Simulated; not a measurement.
## Geometry relaxation, with input and output: Sn4S8O (part 1 of 3)

- system: Sn4S8O (defect cell, 13 atoms in the cell)
- method: DFT PBE, scalar-relativistic, plane waves, PAW, no spin polarisation

The structure derives from a Materials Project entry. It belongs to a series of runs on one base structure; here: O interstitial, charge +0, atoms relaxed. Figures and captions count atoms from 1; the log counts them from 0 in places.

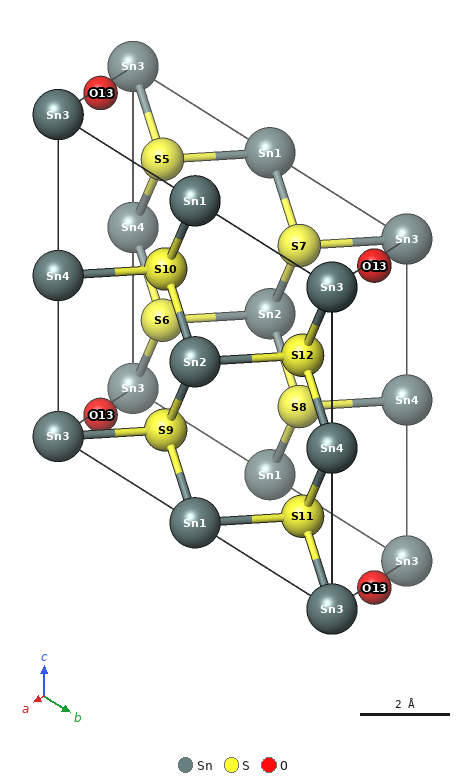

**Figure 1.** The starting structure (ball-and-stick view of the cell of the calculation, seen slightly off an axis; atoms are numbered from 1 in the order of the input).

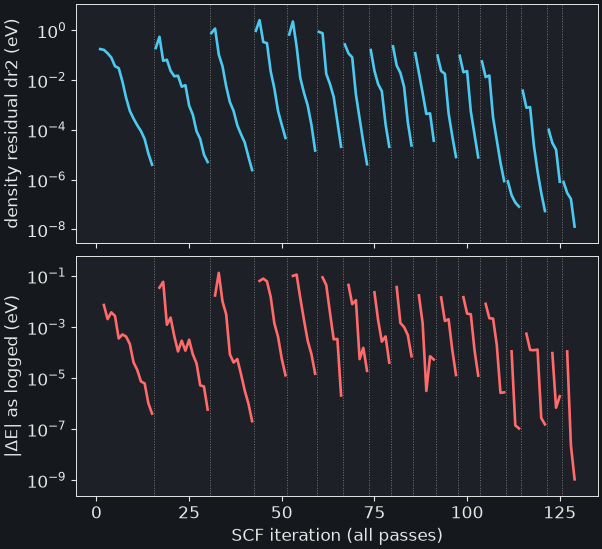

**Figure 2.** Convergence of the self-consistent field: density residual dr2 and size of the energy change against the SCF iteration. The dotted lines part the SCF passes of the relaxation: geometry steps, rejected trials and re-solves on a re-selected basis. The 17 passes take 4 to 15 iterations each, 129 in all.

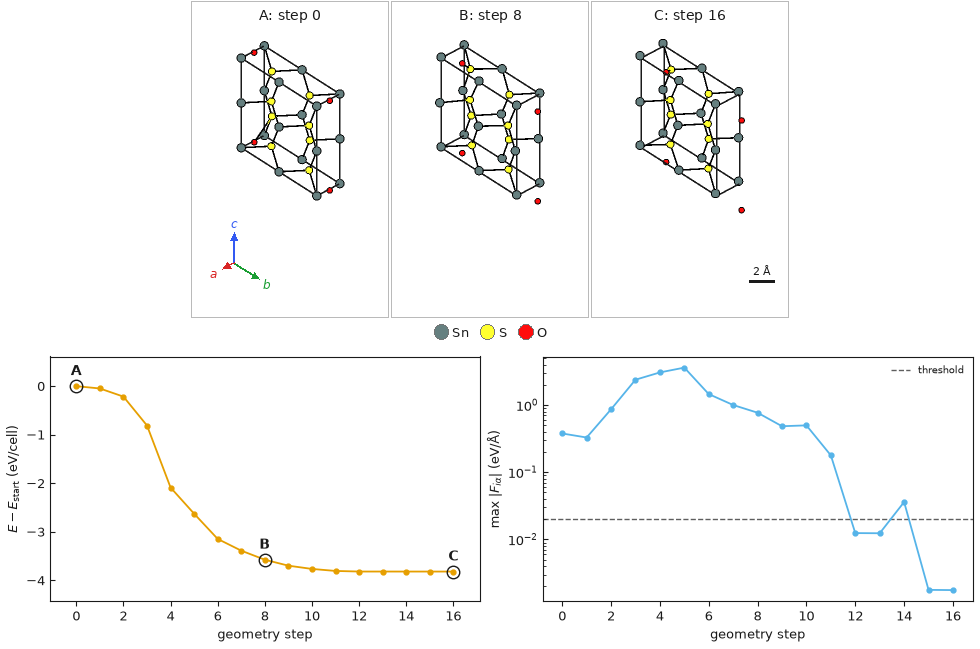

**Figure 3.** Frames of the relaxation (ball-and-stick view of the cell of the calculation, seen slightly off an axis) above the curves, on which the letters mark them (the first geometry is step 0 here and step 1 in the log).

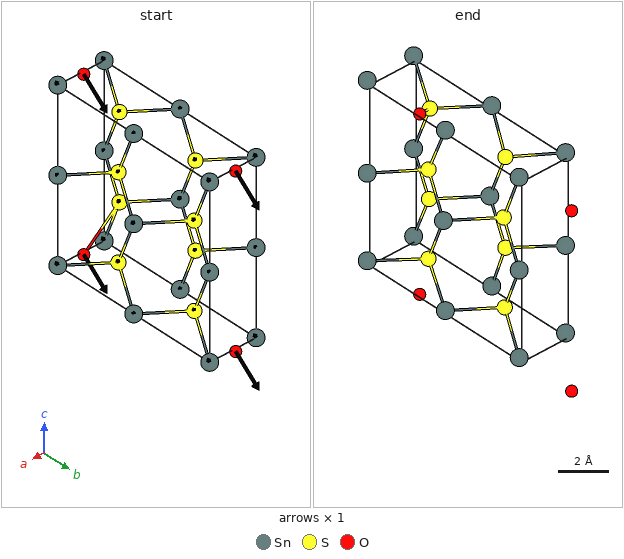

**Figure 4.** Before (left) and after (right) the relaxation, at one scale (ball-and-stick view of the cell of the calculation, seen slightly off an axis). The black arrows give the displacements, at true length. The largest move is that of O13, 1.92 Å. Largest moves by element: O 1.92 Å, Sn 0.22 Å, S 0.18 Å. The cell doesn't change. Among the contacts that change: S5–O13 2.760 → 1.503 Å, S6–O13 2.845 → 3.962 Å, Sn1–S11 2.599 → 2.565 Å, Sn1–S5 2.599 → 2.627 Å. New bonds form: S5–O13 (2.76 → 1.50 Å). Among the angles that change: S6–Sn3–S12 180.0° → 176.5°, Sn1–S7–Sn3 90.9° → 87.5°, Sn1–S10–Sn4 90.9° → 94.2°. Over 16 geometry steps the energy falls by 3.818 eV per cell of the calculation. The largest force component goes from 0.38 to 0.0018 eV/Å. (Atoms are counted from 1 in the order of the input.)

These pictures come from the run below.

**Input**
```yaml
crystal:
  lattice:
    - [0.0, 0.0, 6.8276761428]
    - [-3.703124914, -6.4140004978, 0.0]
    - [7.406249828, 0.0, 0.0]
  atoms:
    - { symbol: Sn, position: [0.0, 0.5, 0.0] }
    - { symbol: Sn, position: [0.0, 0.5, 0.5] }
    - { symbol: Sn, position: [0.0, 0.0, 0.0] }
    - { symbol: Sn, position: [0.0, 0.0, 0.5] }
    - { symbol: S, position: [0.2164499887, 0.1666666667, 0.8333333333] }
    - { symbol: S, position: [0.2164499887, 0.1666666667, 0.3333333333] }
    - { symbol: S, position: [0.2164499887, 0.6666666667, 0.8333333333] }
    - { symbol: S, position: [0.2164499887, 0.6666666667, 0.3333333333] }
    - { symbol: S, position: [0.7835500113, 0.3333333333, 0.1666666667] }
    - { symbol: S, position: [0.7835500113, 0.3333333333, 0.6666666667] }
    - { symbol: S, position: [0.7835500113, 0.8333333333, 0.1666666667] }
    - { symbol: S, position: [0.7835500113, 0.8333333333, 0.6666666667] }
    - { symbol: O, position: [0.4897529561, 0.0153226987, -0.001051693] }
basis:
  ecutwfc: 420
  xc_grid: 2
kpoints:
  mp_grid: { grid: [2, 2, 2], shift: [0.0, 0.0, 0.0] }
hamiltonian:
  xc: pbe
scf:
  occupations: { method: gaussian, width: 0.02 }
output:
  forces: true
  stress: false
  eigenvalues: true
relax:
  adjacent_minimum: "off"
  f_tol: 0.02
  max_steps: 60
```

Launched with:
```bash
dft run input.yaml --threads 4 --pin off --max-ram 10240MiB --backend cpu --events-out ev --progress --plain --runs-dir out
```

**Output**
```
Engine: dft, x86_64-unknown-linux-gnu
Pseudopotentials: kind: paw
Pseudopotential: Sn, paw, valence charge 14, recommended cutoff 420 eV (normal), Sn.paw
Pseudopotential: S, paw, valence charge 6, recommended cutoff 420 eV (normal), S.paw
Pseudopotential: O, paw, valence charge 6, recommended cutoff 420 eV (normal), O.paw
Functional definition: PBE
  parameter kappa = 0.804
  parameter beta = 0.06672455060314922
  exchange = pbe_x(kappa = kappa, mu = beta*pi^2/3)
  correlation = pbe_c(beta = beta)
Crystal: 13 atoms, lattice volume = 324.340 Å³
Basis set: ecut = 420 eV, 6347 PW (Γ), exchange–correlation on 96×100×100 points (8 copies of the dense FFT grid, shifted against one another)
Bands: 68, of which v1, the nominal top of the filled ones, is band 55 counted from 1 (54 counted from 0)
Symmetry: 1 space group operations
Space group: P1 (ITA 1), of the structure as read, at distance tolerance 6.9e-5 Å
k-points: 8
Non-local potential: Sn, projectors of the file, l = 0: 2, l = 1: 2, l = 2: 2, l = 3: 2
Non-local potential: S, projectors of the file, l = 0: 2, l = 1: 2, l = 2: 2
Non-local potential: O, projectors of the file, l = 0: 2, l = 1: 2, l = 2: 1
PAW form: soft (Blöchl's): semilocal exchange-correlation on the pseudo side does not see the compensation charge
PAW one-centre angular grid: Sn, 590 points (default); XC on 64 Gauss nodes
PAW one-centre angular grid: S, 110 points (default); XC on 64 Gauss nodes
PAW one-centre angular grid: O, 110 points (default); XC on 64 Gauss nodes
Initial density: superposition of atomic densities (neutral atoms: chi_scale 0, normalization atom), corrected by the library's trained network
Initial wavefunctions: pseudopotential atomic-orbital guess
Functional: x = pbe(κ = 0.804, μ = 0.2195149727645171), c = pbe(β = 0.06672455060314922)
SCF iter   1: F=—  HF=-31879.129218 eV  |F-HF|=—  |Δ(HF+E_count)|=         —  Δρ=6.30e-3  dr2=1.78e-1  ethr=1.77e-3  ⟨swp⟩=6.2  Hψ=2237  notcnv=0  defer=12
preconditioner: auto → LDOS  [insulator: Δε(μ)=0.024 eV  Ē_g=14.837 eV  σ=0.020 eV  W_gap=0.51  n_scr=70 (ndim 8)  ℏωp=21.6 eV  f_vac=0.134  D(μ)=21.82/eV (n_scr^D=228)  ε∞_Penn≈3.1  β→1.0]
SCF iter   2: F=—  HF=-31879.121868 eV  |F-HF|=—  |Δ(HF+E_count)|=   7.35e-3  Δρ=9.11e-3  dr2=1.66e-1  ethr=1.62e-4  ⟨swp⟩=2.0  Hψ=671  notcnv=0  defer=63
SCF iter   3: F=—  HF=-31879.119807 eV  |F-HF|=—  |Δ(HF+E_count)|=   2.06e-3  Δρ=6.45e-3  dr2=1.21e-1  ethr=1.51e-4  ⟨swp⟩=1.0  Hψ=481  notcnv=0  defer=63
SCF iter   4: F=—  HF=-31879.116004 eV  |F-HF|=—  |Δ(HF+E_count)|=   3.80e-3  Δρ=3.94e-3  dr2=8.14e-2  ethr=1.10e-4  ⟨swp⟩=1.0  Hψ=481  notcnv=0  defer=63
SCF iter   5: F=—  HF=-31879.113262 eV  |F-HF|=—  |Δ(HF+E_count)|=   2.74e-3  Δρ=4.69e-3  dr2=3.65e-2  ethr=7.40e-5  ⟨swp⟩=1.5  Hψ=485  notcnv=0  defer=63
SCF iter   6: F=—  HF=-31879.113620 eV  |F-HF|=—  |Δ(HF+E_count)|=   3.58e-4  Δρ=4.41e-3  dr2=3.06e-2  ethr=3.32e-5  ⟨swp⟩=1.0  Hψ=481  notcnv=0  defer=63
SCF iter   7: F=—  HF=-31879.114135 eV  |F-HF|=—  |Δ(HF+E_count)|=   5.15e-4  Δρ=1.98e-3  dr2=8.89e-3  ethr=2.78e-5  ⟨swp⟩=1.0  Hψ=481  notcnv=0  defer=63
SCF iter   8: F=—  HF=-31879.114560 eV  |F-HF|=—  |Δ(HF+E_count)|=   4.25e-4  Δρ=7.40e-4  dr2=1.95e-3  ethr=8.08e-6  ⟨swp⟩=1.0  Hψ=481  notcnv=0  defer=63
SCF iter   9: F=—  HF=-31879.114779 eV  |F-HF|=—  |Δ(HF+E_count)|=   2.18e-4  Δρ=4.65e-4  dr2=5.88e-4  ethr=1.77e-6  ⟨swp⟩=1.0  Hψ=481  notcnv=0  defer=63
SCF iter  10: F=—  HF=-31879.114737 eV  |F-HF|=—  |Δ(HF+E_count)|=   4.17e-5  Δρ=2.18e-4  dr2=2.87e-4  ethr=5.34e-7  ⟨swp⟩=1.0  Hψ=481  notcnv=0  defer=63
SCF iter  11: F=—  HF=-31879.114716 eV  |F-HF|=—  |Δ(HF+E_count)|=   2.10e-5  Δρ=2.04e-4  dr2=1.55e-4  ethr=2.61e-7  ⟨swp⟩=1.0  Hψ=481  notcnv=0  defer=63
SCF iter  12: F=—  HF=-31879.114708 eV  |F-HF|=—  |Δ(HF+E_count)|=   7.41e-6  Δρ=2.89e-4  dr2=9.01e-5  ethr=1.41e-7  ⟨swp⟩=1.0  Hψ=481  notcnv=0  defer=63
SCF iter  13: F=—  HF=-31879.114702 eV  |F-HF|=—  |Δ(HF+E_count)|=   6.19e-6  Δρ=1.54e-4  dr2=4.31e-5  ethr=8.19e-8  ⟨swp⟩=1.0  Hψ=481  notcnv=0  defer=63
SCF iter  14: F=—  HF=-31879.114701 eV  |F-HF|=—  |Δ(HF+E_count)|=   1.04e-6  Δρ=6.60e-5  dr2=1.13e-5  ethr=3.92e-8  ⟨swp⟩=1.0  Hψ=481  notcnv=0  defer=63
SCF iter  15: F=-31879.114700 eV  HF=-31879.114702 eV  |F-HF|=1.77e-6  |Δ(HF+E_count)|=   4.06e-7  Δρ=4.76e-5  dr2=4.00e-6  ethr=9.09e-9  ⟨swp⟩=12.0  Hψ=2424  notcnv=0
SCF 1 converged in 15 iterations: F = -31879.114700 eV  dr2 = 4.00e-6
  greatest PAW one-centre occupation: 0.993 electrons in one spin orbital (limit 2), on the Sn atom at site 2 (counted from 0), in its partial waves of l = 2
relax step   1: F+E_penalty+E_count = -31879.11469982 eV  Δ(F+E_penalty+E_count) = +0.000e0 eV  max|allowed force component| = 3.780e-1 eV/Å  Δτ_max = 0.0000 Å  (15 SCF iters, dr2 threshold 1.00e-5 eV, accepted)
Initial density: handed on by an earlier stage of this run
Initial wavefunctions: those handed on with the density
iter 1 solved again at ethr=1.80e-4 eV; its pass at ethr=3.10e-3 eV (dr2=1.98e-1 eV) is discarded
SCF iter   1: F=—  HF=-31879.191595 eV  |F-HF|=—  |Δ(HF+E_count)|=         —  Δρ=1.01e-2  dr2=1.97e-1  ethr=1.80e-4  ⟨swp⟩=1.0  Hψ=1637  notcnv=0  defer=64
preconditioner: auto → LDOS  [insulator: Δε(μ)=0.044 eV  Ē_g=14.751 eV  σ=0.020 eV  W_gap=0.88  n_scr=70 (ndim 8)  ℏωp=21.6 eV  f_vac=0.123  D(μ)=6.39/eV (n_scr^D=28)  ε∞_Penn≈3.1  β→1.0]
SCF iter   2: F=—  HF=-31879.226751 eV  |F-HF|=—  |Δ(HF+E_count)|=   3.52e-2  Δρ=2.19e-2  dr2=5.56e-1  ethr=1.79e-4  ⟨swp⟩=2.0  Hψ=800  notcnv=0  defer=64  recentre
SCF iter   3: F=—  HF=-31879.166964 eV  |F-HF|=—  |Δ(HF+E_count)|=   5.98e-2  Δρ=4.33e-3  dr2=6.03e-2  ethr=1.79e-4  ⟨swp⟩=2.0  Hψ=800  notcnv=0  defer=64
SCF iter   4: F=—  HF=-31879.165723 eV  |F-HF|=—  |Δ(HF+E_count)|=   1.24e-3  Δρ=5.88e-3  dr2=6.64e-2  ethr=5.48e-5  ⟨swp⟩=2.0  Hψ=508  notcnv=0  defer=64
SCF iter   5: F=—  HF=-31879.163368 eV  |F-HF|=—  |Δ(HF+E_count)|=   2.36e-3  Δρ=2.21e-3  dr2=2.39e-2  ethr=5.48e-5  ⟨swp⟩=1.0  Hψ=518  notcnv=0  defer=64
SCF iter   6: F=—  HF=-31879.162929 eV  |F-HF|=—  |Δ(HF+E_count)|=   4.39e-4  Δρ=1.84e-3  dr2=1.44e-2  ethr=2.18e-5  ⟨swp⟩=1.0  Hψ=480  notcnv=0  defer=64
SCF iter   7: F=—  HF=-31879.163040 eV  |F-HF|=—  |Δ(HF+E_count)|=   1.11e-4  Δρ=2.53e-3  dr2=1.51e-2  ethr=1.31e-5  ⟨swp⟩=1.0  Hψ=499  notcnv=0  defer=64
SCF iter   8: F=—  HF=-31879.162748 eV  |F-HF|=—  |Δ(HF+E_count)|=   2.93e-4  Δρ=1.21e-3  dr2=5.48e-3  ethr=1.31e-5  ⟨swp⟩=1.0  Hψ=480  notcnv=0  defer=64
SCF iter   9: F=—  HF=-31879.162866 eV  |F-HF|=—  |Δ(HF+E_count)|=   1.19e-4  Δρ=1.70e-3  dr2=6.29e-3  ethr=4.98e-6  ⟨swp⟩=1.0  Hψ=480  notcnv=0  defer=64
SCF iter  10: F=—  HF=-31879.162546 eV  |F-HF|=—  |Δ(HF+E_count)|=   3.20e-4  Δρ=3.84e-4  dr2=9.51e-4  ethr=4.98e-6  ⟨swp⟩=1.0  Hψ=480  notcnv=0  defer=64
SCF iter  11: F=—  HF=-31879.162461 eV  |F-HF|=—  |Δ(HF+E_count)|=   8.54e-5  Δρ=2.71e-4  dr2=4.07e-4  ethr=8.65e-7  ⟨swp⟩=1.1  Hψ=517  notcnv=0  defer=64
SCF iter  12: F=—  HF=-31879.162423 eV  |F-HF|=—  |Δ(HF+E_count)|=   3.77e-5  Δρ=1.09e-4  dr2=8.92e-5  ethr=3.70e-7  ⟨swp⟩=2.1  Hψ=601  notcnv=0  defer=64
SCF iter  13: F=—  HF=-31879.162418 eV  |F-HF|=—  |Δ(HF+E_count)|=   5.17e-6  Δρ=1.36e-4  dr2=4.30e-5  ethr=8.11e-8  ⟨swp⟩=1.2  Hψ=506  notcnv=0  defer=64
SCF iter  14: F=—  HF=-31879.162413 eV  |F-HF|=—  |Δ(HF+E_count)|=   4.69e-6  Δρ=5.54e-5  dr2=1.02e-5  ethr=3.90e-8  ⟨swp⟩=1.0  Hψ=480  notcnv=0  defer=64
SCF iter  15: F=-31879.162409 eV  HF=-31879.162413 eV  |F-HF|=3.59e-6  |Δ(HF+E_count)|=   5.82e-7  Δρ=4.43e-5  dr2=5.15e-6  ethr=8.12e-9  ⟨swp⟩=12.0  Hψ=2315  notcnv=0
SCF 2 converged in 15 iterations: F = -31879.162409 eV  dr2 = 5.15e-6
[... from here on the iterations of each SCF are left out, up to the last one ...]
relax step   2: F+E_penalty+E_count = -31879.16240903 eV  Δ(F+E_penalty+E_count) = -4.771e-2 eV  max|allowed force component| = 3.291e-1 eV/Å  Δτ_max = 0.0809 Å  (15 SCF iters, dr2 threshold 8.93e-6 eV, accepted)
preconditioner: auto → LDOS  [metal: Δε(μ)=0.015 eV  Ē_g=14.746 eV  σ=0.020 eV  W_gap=0.41  n_scr=70 (ndim 8)  ℏωp=21.6 eV  f_vac=0.123  D(μ)=23.49/eV (n_scr^D=252)  β→1.0]
SCF 3 converged in 12 iterations: F = -31879.329941 eV  dr2 = 2.43e-6
relax step   3: F+E_penalty+E_count = -31879.32994067 eV  Δ(F+E_penalty+E_count) = -1.675e-1 eV  max|allowed force component| = 8.647e-1 eV/Å  Δτ_max = 0.1949 Å  (12 SCF iters, dr2 threshold 6.77e-6 eV, accepted)
preconditioner: auto → Resta (q_TF=auto, 2.278 Å⁻¹)  ε∞=3.1  [insulator: Δε(μ)=0.248 eV  Ē_g=14.803 eV  σ=0.020 eV  W_gap=1.00  n_scr=70 (ndim 8)  ℏωp=21.6 eV  f_vac=0.124  D(μ)=0.00/eV (n_scr^D=0)  ε∞_Penn≈3.1]
preconditioner: auto → LDOS  [metal: Δε(μ)=0.017 eV  Ē_g=14.831 eV  σ=0.020 eV  W_gap=0.44  n_scr=70 (ndim 8)  ℏωp=21.6 eV  f_vac=0.125  D(μ)=27.34/eV (n_scr^D=326)  β→1.0]
SCF 4 converged in 9 iterations: F = -31879.925276 eV  dr2 = 4.77e-5
relax step   4: F+E_penalty+E_count = -31879.92527572 eV  Δ(F+E_penalty+E_count) = -5.953e-1 eV  max|allowed force component| = 2.386e0 eV/Å  Δτ_max = 0.1951 Å  (9 SCF iters, dr2 threshold 1.00e-4 eV, accepted)
preconditioner: auto → Resta (q_TF=auto, 2.278 Å⁻¹)  ε∞=3.1  [insulator: Δε(μ)=0.377 eV  Ē_g=14.936 eV  σ=0.020 eV  W_gap=1.00  n_scr=70 (ndim 8)  ℏωp=21.6 eV  f_vac=0.128  D(μ)=0.00/eV (n_scr^D=0)  ε∞_Penn≈3.1]
preconditioner: auto → LDOS  [metal: Δε(μ)=0.013 eV  Ē_g=14.967 eV  σ=0.020 eV  W_gap=0.35  n_scr=70 (ndim 8)  ℏωp=21.6 eV  f_vac=0.129  D(μ)=12.77/eV (n_scr^D=94)  β→1.0]
SCF 5 converged in 8 iterations: F = -31881.202394 eV  dr2 = 1.49e-5
```

A run of the PBE relaxation behind this (13 atoms in its input) needed 38 s on 4 threads of AMD EPYC 7R13 (Zen 3), with a peak memory of 0.94 GiB. The host was shared, and the program was a development build.
